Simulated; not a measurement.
**C₆H₁₃NO: one molecule under many settings**

Aim: run C₆H₁₃NO under a spread of inputs, and see what each costs and gives.

Method: the settings change from run to run; program: unnamed code, Gaussian basis.

**1. The molecule**

The geometry comes from an earlier relaxation with PBE0-D4 in a triple-zeta def2 set; it is a stationary point, not always the lowest conformer.

SMILES `CCCCNC(C)=O`, 21 atoms, charge 0, spin multiplicity 1.

Atoms are counted from 1 here; the program's logs count them from 0.

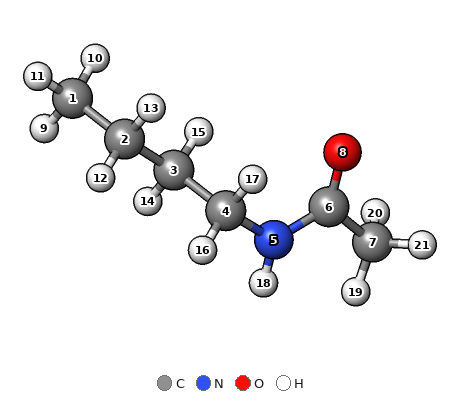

The structure; carbon grey, nitrogen blue, oxygen red, hydrogen white; atoms are numbered from 1 in the order of the file.

**2. wB97/6-31++G****

This run has density fitting with cc-pVTZ-jkfit, the search for lower states set to full.

Input file in.yaml:

```yaml
crystal:
  periodic: [false, false, false]
  atoms:
    - {symbol: C, position_ang: [-0.411111, -3.371726, 0.071323]}
    - {symbol: C, position_ang: [0.452899, -2.223136, -0.419116]}
    - {symbol: C, position_ang: [-0.195783, -0.865838, -0.209217]}
    - {symbol: C, position_ang: [0.678510, 0.277194, -0.699955]}
    - {symbol: N, position_ang: [0.093262, 1.579881, -0.488890]}
    - {symbol: C, position_ang: [0.258634, 2.257947, 0.673474]}
    - {symbol: C, position_ang: [-0.474226, 3.572537, 0.772526]}
    - {symbol: O, position_ang: [0.957218, 1.843482, 1.578244]}
    - {symbol: H, position_ang: [-1.371276, -3.394359, -0.451887]}
    - {symbol: H, position_ang: [-0.620884, -3.275683, 1.140034]}
    - {symbol: H, position_ang: [0.076028, -4.336515, -0.086601]}
    - {symbol: H, position_ang: [0.676747, -2.359692, -1.484005]}
    - {symbol: H, position_ang: [1.418577, -2.242094, 0.098545]}
    - {symbol: H, position_ang: [-1.163171, -0.834058, -0.725514]}
    - {symbol: H, position_ang: [-0.400539, -0.711131, 0.855019]}
    - {symbol: H, position_ang: [0.892981, 0.163267, -1.766944]}
    - {symbol: H, position_ang: [1.631636, 0.264649, -0.166992]}
    - {symbol: H, position_ang: [-0.553699, 1.939169, -1.167658]}
    - {symbol: H, position_ang: [-1.013085, 3.846139, -0.136004]}
    - {symbol: H, position_ang: [-1.180111, 3.515193, 1.602804]}
    - {symbol: H, position_ang: [0.247414, 4.354773, 1.010794]}
basis:
  gaussian: {orbitals: "6-31++G**", fitting: {mean_field: cc-pVTZ-jkfit}}
hamiltonian: {xc: {name: wB97}}
scf: {lower_state_search: full}
output: {forces: true}
```

Command:

```bash
$ dft run in.yaml --threads 2 --pin off --events-out ev --progress --plain --max-ram 22528MiB --backend cpu
```

Standard output, cut to the lines that bear on the results:

```text
Functional definition: wB97
  name "wB97"
  cite "Chai & Head-Gordon, J. Chem. Phys. 128, 084106 (2008) doi:10.1063/1.2834918"
  cite "Becke, J. Chem. Phys. 107, 8554 (1997) doi:10.1063/1.475007"
[...]
  # The coefficients of nought are those of the uniform gas.
[...]
      + integral(e_c_pw_opposite_spin*poly(b97_u_opposite, 1, cos1, cos2, cos3, cos4))
1022 factors; integrals over basis functions are off by at most 1.3e-1 eV
1022 factors; integrals over basis functions are off by at most 2.1e-3 eV
[...]
mean field -9971.22975917 eV, -366.4359349073 hartree, gradient 4.8e-5 eV, S^2 0.000000; 0 other end points of the search recorded, 0 dependent functions left out
[...]
reference -9971.22972979 eV, -366.4359338274 hartree; 32, 32 occupied and 198, 198 virtual orbitals, 1022 factors
Total energy: -9971.22972979 eV, -366.4359338274 hartree
Atom 0 at    -0.411111    -3.371726     0.071323 Å, force    -0.073514    -0.101588     0.041018 eV/Å
Atom 1 at     0.452899    -2.223136    -0.419116 Å, force     0.146930    -0.016289    -0.064087 eV/Å
Atom 2 at    -0.195783    -0.865838    -0.209217 Å, force    -0.126630     0.038568     0.055110 eV/Å
Atom 3 at     0.678510     0.277194    -0.699955 Å, force     0.162505    -0.143621    -0.072958 eV/Å
Atom 4 at     0.093262     1.579881    -0.488890 Å, force    -0.096626    -0.021353    -0.247817 eV/Å
Atom 5 at     0.258634     2.257947     0.673474 Å, force    -0.399327     0.376790    -0.364706 eV/Å
Atom 6 at    -0.474226     3.572537     0.772526 Å, force    -0.061989     0.151237     0.079384 eV/Å
Atom 7 at     0.957218     1.843482     1.578244 Å, force     0.560443    -0.340119     0.745958 eV/Å
Atom 8 at    -1.371276    -3.394359    -0.451887 Å, force    -0.128869     0.001100    -0.074555 eV/Å
Atom 9 at    -0.620884    -3.275683     1.140034 Å, force    -0.024970     0.016633     0.144858 eV/Å
Atom 10 at     0.076028    -4.336515    -0.086601 Å, force     0.061794    -0.124940    -0.019833 eV/Å
Atom 11 at     0.676747    -2.359692    -1.484005 Å, force     0.023766    -0.018062    -0.148477 eV/Å
Atom 12 at     1.418577    -2.242094     0.098545 Å, force     0.128914    -0.003997     0.075943 eV/Å
Atom 13 at    -1.163171    -0.834058    -0.725514 Å, force    -0.139294     0.003013    -0.079310 eV/Å
Atom 14 at    -0.400539    -0.711131     0.855019 Å, force    -0.029027     0.022915     0.170731 eV/Å
Atom 15 at     0.892981     0.163267    -1.766944 Å, force     0.027644    -0.008924    -0.149557 eV/Å
Atom 16 at     1.631636     0.264649    -0.166992 Å, force     0.150904    -0.007236     0.066954 eV/Å
Atom 17 at    -0.553699     1.939169    -1.167658 Å, force    -0.122256     0.067563    -0.148439 eV/Å
Atom 18 at    -1.013085     3.846139    -0.136004 Å, force    -0.066129     0.030018    -0.121789 eV/Å
Atom 19 at    -1.180111     3.515193     1.602804 Å, force    -0.078458    -0.008892     0.089361 eV/Å
Atom 20 at     0.247414     4.354773     1.010794 Å, force     0.084189     0.087185     0.022212 eV/Å
Dipole moment:    -0.437351     0.065124    -0.650910 e Å
```

Wall time 15 s (2 threads of AMD EPYC 7R13, shared host); peak memory 0.89 GiB.

Largest force 0.993 eV/Å, dipole 3.78 D.

**3. B97/pcseg-2**

Options: charge -1, multiplicity 2, restricted open-shell orbitals, a point charge of -1.00 e beside it, high accuracy.

Changes to in.yaml since step 2:

```diff
@@ -25,5 +25,6 @@
 basis:
-  gaussian: {orbitals: "6-31++G**", fitting: {mean_field: cc-pVTZ-jkfit}}
-hamiltonian: {xc: {name: wB97}}
-scf: {lower_state_search: full}
-output: {forces: true}
+  gaussian: {orbitals: pcseg-2, point_charges: [{charge: -1.00, position_ang: [5.694, -0.689, 0.282]}]}
+total_charge: -1
+magnetization: {spin_polarized: false, initial_magnetization: 1}
+hamiltonian: {xc: {name: B97}}
+accuracy: high
```

Command:

```bash
$ dft run in.yaml --threads 2 --pin off --events-out ev --progress --plain --max-ram 22528MiB --backend cuda --devices 0, --max-vram 18GiB
```

Standard output, cut to the lines that bear on the results:

```text
Functional definition: B97
  name "B97"
  cite "Becke, J. Chem. Phys. 107, 8554 (1997) doi:10.1063/1.475007"
[...]
      + integral(e_c_pw_opposite_spin*poly(b97_u_opposite, cos0, cos1, cos2))
7981 factors; integrals over basis functions are off by at most 1.1e-7 eV
[...]
mean field -9968.93791758 eV, -366.3517112822 hartree, gradient 4.6e-8 eV, S^2 0.750000; 12 other end points of the search recorded, 0 dependent functions left out
reference -9968.93792309 eV, -366.3517114847 hartree; 33, 32 occupied and 389, 390 virtual orbitals, 7981 factors
Total energy: -9968.93792309 eV, -366.3517114847 hartree
```

It took 56 s on 1 × H100 (card shared with other runs) with 2 threads of AMD EPYC 7R13, shared host; peak host memory 2.5 GiB.

**4. PBE/cc-pVDZ**

Options: charge -1, multiplicity 2.

Changes to in.yaml since step 3:

```diff
@@ -25,6 +25,5 @@
 basis:
-  gaussian: {orbitals: pcseg-2, point_charges: [{charge: -1.00, position_ang: [5.694, -0.689, 0.282]}]}
+  gaussian: {orbitals: cc-pVDZ}
 total_charge: -1
-magnetization: {spin_polarized: false, initial_magnetization: 1}
-hamiltonian: {xc: {name: B97}}
-accuracy: high
+magnetization: {spin_polarized: true, initial_magnetization: 1}
+hamiltonian: {xc: {name: PBE}}
```

Command:

```bash
$ dft run in.yaml --threads 2 --pin off --events-out ev --progress --plain --max-ram 22528MiB --backend cpu
```

Standard output:

```text
Functional definition: PBE
  name "PBE"
  cite "Perdew, Burke & Ernzerhof, Phys. Rev. Lett. 77, 3865 (1996) doi:10.1103/PhysRevLett.77.3865"
  parent pbe
  parameter kappa = 0.804
  parameter beta = 0.06672455060314922
  exchange = pbe_x(kappa = kappa, mu = beta*pi^2/3)
  correlation = pbe_c(beta = beta)
2167 factors; their error is unknown
mean field evaluation 1: about -9941.5699 eV, gradient 5.4e1 eV
mean field evaluation 2: about -9826.7098 eV, gradient 1.3e2 eV
mean field evaluation 4: about -9956.0133 eV, gradient 1.1e1 eV
mean field evaluation 8: about -9956.8779 eV, gradient 2.7e0 eV
mean field evaluation 16: about -9956.9032 eV, gradient 5.2e-2 eV
mean field evaluation 32: about -9956.9033 eV, gradient 1.5e-5 eV
mean field evaluation 64: about -9956.2563 eV, gradient 8.2e0 eV
mean field -9956.90325607 eV, -365.9094456293 hartree, gradient 1.5e-5 eV, S^2 0.750911; 6 other end points of the search recorded, 0 dependent functions left out
reference -9956.90331008 eV, -365.9094476140 hartree; 33, 32 occupied and 144, 145 virtual orbitals, 2167 factors
Total energy: -9956.90331008 eV, -365.9094476140 hartree
```

It took 17 s on 2 threads of AMD EPYC 7R13, shared host; peak memory 0.43 GiB.

⟨S²⟩ 0.751.

**5. SVWN5/6-31++G****

This run has charge -1, multiplicity 2.

Changes to in.yaml since step 4:

```diff
@@ -25,5 +25,5 @@
 basis:
-  gaussian: {orbitals: cc-pVDZ}
+  gaussian: {orbitals: "6-31++G**"}
 total_charge: -1
 magnetization: {spin_polarized: true, initial_magnetization: 1}
-hamiltonian: {xc: {name: PBE}}
+hamiltonian: {xc: {name: SVWN5}}
```

Launched as before.

Standard output:

```text
Functional definition: SVWN5
  name "SVWN5"
  cite "Dirac, Proc. Camb. Phil. Soc. 26, 376 (1930) doi:10.1017/S0305004100016108"
  cite "Slater, Phys. Rev. 81, 385 (1951) doi:10.1103/PhysRev.81.385"
  cite "Vosko, Wilk & Nusair, Can. J. Phys. 58, 1200 (1980) doi:10.1139/p80-159"
  exchange = slater_x
  correlation = vwn5_c
2324 factors; their error is unknown
mean field evaluation 1: about -9856.4921 eV, gradient 7.3e1 eV
mean field evaluation 2: about -9421.0160 eV, gradient 2.3e2 eV
mean field evaluation 4: about -9882.8586 eV, gradient 2.5e1 eV
mean field evaluation 8: about -9885.6037 eV, gradient 1.6e0 eV
mean field evaluation 16: about -9885.5161 eV, gradient 4.6e-2 eV
mean field evaluation 32: about -9885.0350 eV, gradient 2.0e0 eV
mean field evaluation 64: about -9885.4343 eV, gradient 1.1e0 eV
mean field -9885.51616278 eV, -363.2860183388 hartree, gradient 2.2e-5 eV, S^2 0.750143; 10 other end points of the search recorded, 0 dependent functions left out
reference -9885.51620814 eV, -363.2860200054 hartree; 33, 32 occupied and 197, 198 virtual orbitals, 2324 factors
Total energy: -9885.51620814 eV, -363.2860200054 hartree
```

Wall time 26 s (2 threads of AMD EPYC 7R13, shared host); peak memory 1 GiB.

⟨S²⟩ 0.750.

**6. wPBEh/cc-pVTZ-DK**

Set apart from the defaults: the search for lower states set to off.

Changes to in.yaml since step 5:

```diff
@@ -25,5 +25,5 @@
 basis:
-  gaussian: {orbitals: "6-31++G**"}
-total_charge: -1
-magnetization: {spin_polarized: true, initial_magnetization: 1}
-hamiltonian: {xc: {name: SVWN5}}
+  gaussian: {orbitals: cc-pVTZ-DK}
+hamiltonian: {xc: {name: wPBEh}}
+scf: {lower_state_search: off}
+output: {forces: true}
```

Command:

```bash
$ dft run in.yaml --threads 2 --pin off --events-out ev --progress --plain --max-ram 22528MiB --backend cuda --devices 0, --max-vram 18GiB
```

Standard output:

```text
Functional definition: wPBEh
  name "wPBEh"
  cite "Heyd, Scuseria & Ernzerhof, J. Chem. Phys. 118, 8207 (2003) doi:10.1063/1.1564060"
  cite "Krukau, Vydrov, Izmaylov & Scuseria, J. Chem. Phys. 125, 224106 (2006) doi:10.1063/1.2404663"
  cite "Heyd & Scuseria, J. Chem. Phys. 120, 7274 (2004) doi:10.1063/1.1668634"
  cite "Ernzerhof & Perdew, J. Chem. Phys. 109, 3313 (1998) doi:10.1063/1.476928"
  cite "Perdew, Burke & Ernzerhof, Phys. Rev. Lett. 77, 3865 (1996) doi:10.1103/PhysRevLett.77.3865"
  parent pbe
  parameter a = 0.25
  parameter omega = 0.11/bohr
  exchange = wpbe_x - a*pbe_x_sr(omega) + a*exact_x_sr(omega)
  correlation = pbe_c
these checks for a lower state are left out or cut short: stability, starts, cluster_reference, orbital_swaps, neighbouring_geometries, increment
2169 factors; their error is unknown
156 factors; integrals over basis functions are off by at most 3.5e-7 eV
mean field evaluation 1: about -9952.8224 eV, gradient 8.8e1 eV
mean field evaluation 2: about -9941.9872 eV, gradient 1.1e2 eV
mean field evaluation 4: about -9969.3016 eV, gradient 8.9e0 eV
mean field evaluation 8: about -9969.4622 eV, gradient 2.3e-1 eV
mean field evaluation 16: about -9969.4382 eV, gradient 6.3e-3 eV
mean field -9969.43824253 eV, -366.3700978849 hartree, gradient 7.4e-6 eV, S^2 0.000000; 0 other end points of the search recorded, 0 dependent functions left out
the calculation of the forces begins
reference -9969.43829409 eV, -366.3700997800 hartree; 32, 32 occupied and 390, 390 virtual orbitals, 2169 factors
Total energy: -9969.43829409 eV, -366.3700997800 hartree
Relativity: scalar
Atom 0 at    -0.411111    -3.371726     0.071323 Å, force    -0.018880    -0.041709     0.012104 eV/Å
Atom 1 at     0.452899    -2.223136    -0.419116 Å, force     0.036097    -0.015271    -0.016076 eV/Å
Atom 2 at    -0.195783    -0.865838    -0.209217 Å, force    -0.032316    -0.003562     0.011056 eV/Å
Atom 3 at     0.678510     0.277194    -0.699955 Å, force     0.049293    -0.018577    -0.033104 eV/Å
Atom 4 at     0.093262     1.579881    -0.488890 Å, force    -0.049327     0.046255    -0.050805 eV/Å
Atom 5 at     0.258634     2.257947     0.673474 Å, force     0.005731     0.016653     0.007335 eV/Å
Atom 6 at    -0.474226     3.572537     0.772526 Å, force    -0.023406     0.036417    -0.000022 eV/Å
Atom 7 at     0.957218     1.843482     1.578244 Å, force     0.017976    -0.003714     0.028545 eV/Å
Atom 8 at    -1.371276    -3.394359    -0.451887 Å, force     0.030453    -0.002286     0.018721 eV/Å
Atom 9 at    -0.620884    -3.275683     1.140034 Å, force     0.004997    -0.006662    -0.035096 eV/Å
Atom 10 at     0.076028    -4.336515    -0.086601 Å, force    -0.019966     0.028104     0.007229 eV/Å
Atom 11 at     0.676747    -2.359692    -1.484005 Å, force    -0.005325     0.002581     0.036745 eV/Å
Atom 12 at     1.418577    -2.242094     0.098545 Å, force    -0.032380    -0.001888    -0.019531 eV/Å
Atom 13 at    -1.163171    -0.834058    -0.725514 Å, force     0.029841    -0.001889     0.018634 eV/Å
Atom 14 at    -0.400539    -0.711131     0.855019 Å, force     0.008342    -0.008093    -0.035798 eV/Å
Atom 15 at     0.892981     0.163267    -1.766944 Å, force    -0.006765     0.002935     0.034150 eV/Å
Atom 16 at     1.631636     0.264649    -0.166992 Å, force    -0.034185     0.001779    -0.010031 eV/Å
Atom 17 at    -0.553699     1.939169    -1.167658 Å, force     0.028998    -0.014290     0.027684 eV/Å
Atom 18 at    -1.013085     3.846139    -0.136004 Å, force     0.012938     0.000450     0.030719 eV/Å
Atom 19 at    -1.180111     3.515193     1.602804 Å, force     0.024605     0.008407    -0.027057 eV/Å
Atom 20 at     0.247414     4.354773     1.010794 Å, force    -0.026720    -0.025640    -0.005405 eV/Å
Dipole moment:    -0.404864     0.050933    -0.620583 e Å
Checks for a lower state left out: stability, starts, cluster_reference, orbital_swaps, neighbouring_geometries, increment
```

It took 5.5 s on 1 × H100 (card shared with other runs) with 2 threads of AMD EPYC 7R13, shared host; peak host memory 1.2 GiB.

Largest force 0.085 eV/Å, dipole 3.57 D.

**7. r2SCAN/6-31G**

Set apart from the defaults: atoms shaken by 0.03 Å, high accuracy, the search for lower states set to light.

Input file in.yaml:

```yaml
crystal:
  periodic: [false, false, false]
  atoms:
    - {symbol: C, position_ang: [-0.368054, -3.368084, 0.058964]}
    - {symbol: C, position_ang: [0.480354, -2.207315, -0.409408]}
    - {symbol: C, position_ang: [-0.188795, -0.895820, -0.219687]}
    - {symbol: C, position_ang: [0.624034, 0.289931, -0.690469]}
    - {symbol: N, position_ang: [0.105675, 1.590454, -0.482165]}
    - {symbol: C, position_ang: [0.307463, 2.303196, 0.679837]}
    - {symbol: C, position_ang: [-0.469821, 3.637450, 0.788902]}
    - {symbol: O, position_ang: [0.949820, 1.782825, 1.569465]}
    - {symbol: H, position_ang: [-1.387267, -3.412251, -0.425282]}
    - {symbol: H, position_ang: [-0.610058, -3.263952, 1.125970]}
    - {symbol: H, position_ang: [0.074350, -4.293677, -0.139423]}
    - {symbol: H, position_ang: [0.669451, -2.392908, -1.506384]}
    - {symbol: H, position_ang: [1.447469, -2.270110, 0.060214]}
    - {symbol: H, position_ang: [-1.097843, -0.850420, -0.739681]}
    - {symbol: H, position_ang: [-0.406544, -0.663195, 0.951024]}
    - {symbol: H, position_ang: [0.876901, 0.125104, -1.788148]}
    - {symbol: H, position_ang: [1.590329, 0.235097, -0.200086]}
    - {symbol: H, position_ang: [-0.521318, 1.948173, -1.199622]}
    - {symbol: H, position_ang: [-1.022858, 3.789397, -0.166786]}
    - {symbol: H, position_ang: [-1.198989, 3.516827, 1.594688]}
    - {symbol: H, position_ang: [0.254679, 4.343181, 1.002887]}
basis:
  gaussian: {orbitals: 6-31G}
hamiltonian: {xc: {name: r2SCAN}}
accuracy: high
scf: {lower_state_search: light}
output: {forces: true}
```

Command:

```bash
$ dft run in.yaml --threads 2 --pin off --events-out ev --progress --plain --max-ram 22528MiB --backend cpu
```

Standard output, cut to the lines that bear on the results:

```text
Functional definition: r2SCAN
  name "r2SCAN"
  cite "Furness, Kaplan, Ning, Perdew & Sun, J. Phys. Chem. Lett. 11, 8208 (2020) doi:10.1021/acs.jpclett.0c02405"
  cite "Furness, Kaplan, Ning, Perdew & Sun, J. Phys. Chem. Lett. 11, 9248 (2020) doi:10.1021/acs.jpclett.0c03077"
  parent r2scan
[...]
2722 factors; integrals over basis functions are off by at most 4.2e-8 eV
[...]
mean field -9962.43500883 eV, -366.1127337936 hartree, gradient 5.6e-8 eV, S^2 0.000000; 0 other end points of the search recorded, 0 dependent functions left out
[...]
reference -9962.43500955 eV, -366.1127338200 hartree; 32, 32 occupied and 66, 66 virtual orbitals, 2722 factors
Total energy: -9962.43500955 eV, -366.1127338200 hartree
Atom 0 at    -0.368054    -3.368084     0.058964 Å, force    -2.394368     1.086391     0.495982 eV/Å
[...]
Atom 11 at     0.669451    -2.392908    -1.506384 Å, force     0.012525     0.403034     0.572689 eV/Å
Atom 12 at     1.447469    -2.270110     0.060214 Å, force     0.682730     0.215900     0.456607 eV/Å
Atom 13 at    -1.097843    -0.850420    -0.739681 Å, force    -1.965087    -0.248064    -0.658807 eV/Å
Atom 14 at    -0.406544    -0.663195     0.951024 Å, force     0.279844    -0.798878    -2.433720 eV/Å
Atom 15 at     0.876901     0.125104    -1.788148 Å, force    -0.417493     0.420731     0.841109 eV/Å
Atom 16 at     1.590329     0.235097    -0.200086 Å, force     0.437887     0.113700     0.350009 eV/Å
Atom 17 at    -0.521318     1.948173    -1.199622 Å, force     0.192073     0.102695     0.296567 eV/Å
Atom 18 at    -1.022858     3.789397    -0.166786 Å, force     0.436289     0.460687     0.645679 eV/Å
Atom 19 at    -1.198989     3.516827     1.594688 Å, force     0.111935     0.229251     0.123434 eV/Å
Atom 20 at     0.254679     4.343181     1.002887 Å, force     1.166719     2.130589     0.461555 eV/Å
Dipole moment:    -0.409998     0.100207    -0.613060 e Å
```

Run time: 16 s. Hardware: 2 threads of AMD EPYC 7R13, shared host; peak memory 0.49 GiB.

Largest force 4.106 eV/Å, dipole 3.58 D.

(Part 1 of 2 ends here.)
